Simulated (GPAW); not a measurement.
# The K edge of Be beside the emission into the same level

Beryllium (Be) in the hexagonal space group P6₃/mmc, a = 2.285 Å and c = 3.584 Å. The nearest neighbours of the Be atom in question are 12 Be at 2.23 to 2.29 Å. GPAW gave the spectrum, with PBE and dipole transitions into the empty bands. The core level stays filled, so the final states are those of the ground state. The lines are broadened by a Gaussian of 0.9 eV full width that widens to 3.5 eV at 25 eV.

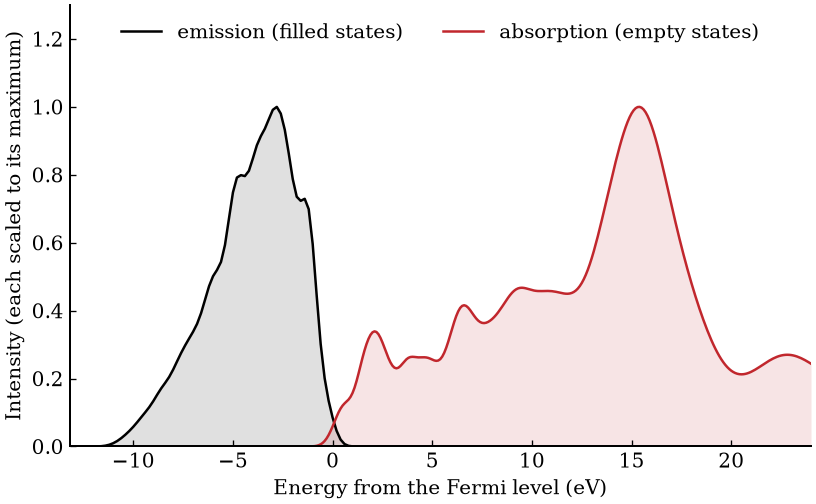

The emission is strongest 2.8 eV below the Fermi level, the absorption 15.4 eV above it. There is no gap on the mesh used, so the filled and empty parts meet. Both parts show p states of the Be atom: emission the filled ones, absorption the empty ones. Small even ripples can come from the mesh. At the upper end the intensity may be too low, as the partial waves used there are incomplete. The missing core hole would change the absorption, in the first few eV most of all.

Unless a measurement is named, the values are calculated.

What the underlying runs cost (GPAW, PBE, Be, 2 atoms, cutoff 430 eV), all on 4 MPI ranks of AMD EPYC 9R14 (Zen 4), shared host:

| run | k-mesh | spectrum's k-mesh | empty bands | wall time |
| --- | --- | --- | --- | --- |
| SCF | 12×12×7 | – | – | 4.7 s |
| core-level spectrum | 17×17×10 | 15×15×9 | 13 | 16 s |
